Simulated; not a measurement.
# Dielectric function of CaF₂

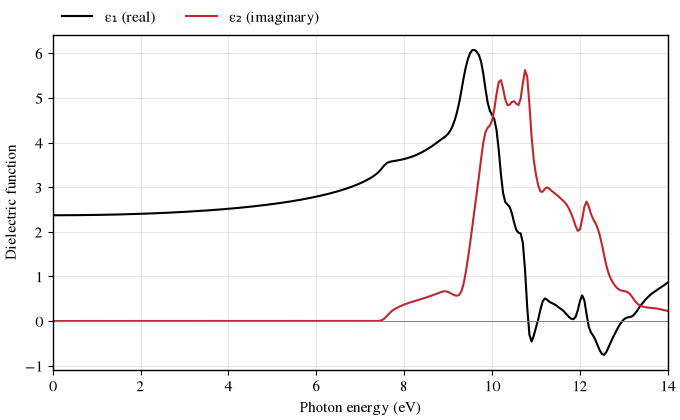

Fluorite (CaF₂), cubic, space group Fm3̄m (No. 225), a = 5.462 Å. The program computed the response with PBE, from independent transitions between the bands, on a mesh of 8 × 8 × 8 k-points, with Gaussian lines of 0.17 eV full width.

The curve of ε₁ starts from ε∞ = 2.37, which gives a refractive index of 1.54 for light well below the gap. ε₂ is largest at 10.8 eV (5.62) and almost as large at 10.2 eV, with a further clear peak at 12.2 eV. ε₁ first turns negative at 10.8 eV. The smallest vertical gap on the mesh is 7.56 eV.

Weak waves in the curves can still stem from the k-mesh. The attraction between electron and hole is left out; with a gap this wide it binds excitons that shape the first part of a measured spectrum. Local fields are left out too. The smallest gap of all, 7.30 eV on the mesh, is indirect; the weak absorption that sets in there needs phonons and is missing here. PBE as a rule gives too small gaps, so direct absorption probably starts at a higher energy in the real crystal.

Measured cost: 4.4 s on 4 threads of Arm Neoverse V1, shared host (SCF and optical response, PBE, CaF2, 3 atoms, k-mesh 8×8×8, cutoff 420 eV, dense mesh 8×8×8).
